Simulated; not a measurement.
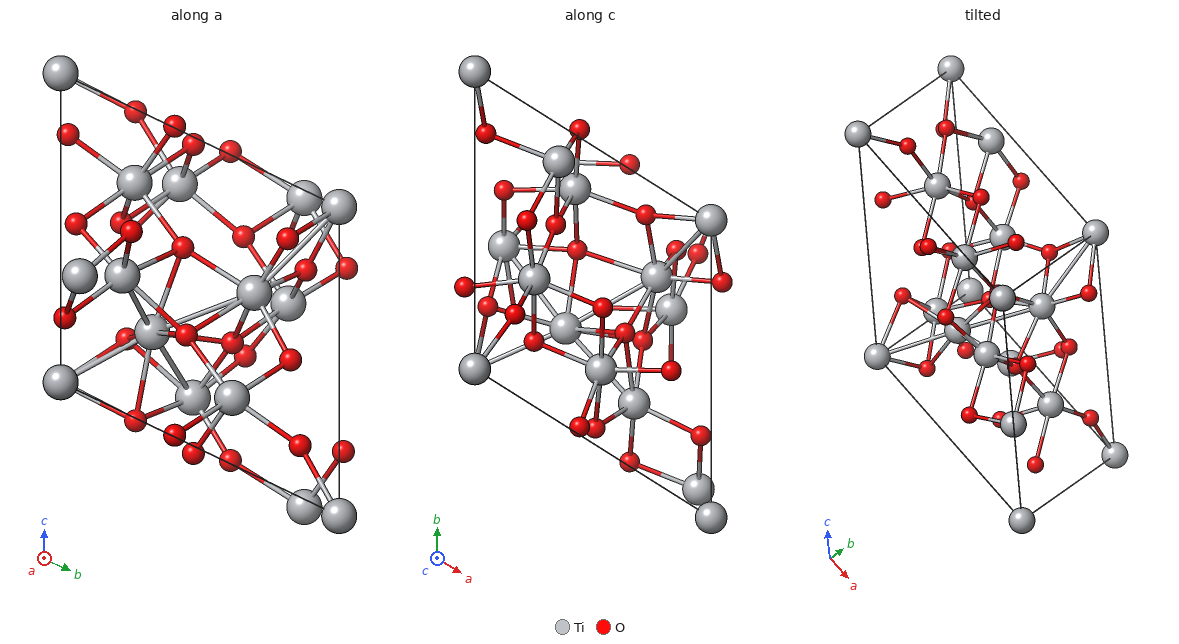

The crystal in a ball-and-stick representation, seen along the a axis, along the c axis and slightly off an axis. The frame is the simulation cell; atoms at its boundary are shown with their periodic copies. Cell: a = 7.767 Å, b = 7.767 Å, c = 7.767 Å, α = 102.01°, β = 113.33°, γ = 113.33°.

Notes on the structure:

- The structure is one of Ti11O19.
- Apart from translations it has no symmetry (space group P1).
- Atoms per cell: 30 (11 Ti, 19 O).

The initial geometry was a structure listed in the Materials Project, repeated into a supercell with a point defect put in. The atoms were relaxed in a fixed cell with DFT PBE+U, scalar-relativistic, plane waves, PAW.

A run of the PBE+U relaxation behind this (30 atoms in its input) needed 2.3 min of wall time on 4 threads of Arm Neoverse V2, with a peak memory of 1.6 GiB. The host was shared with other jobs. The program was a development build.
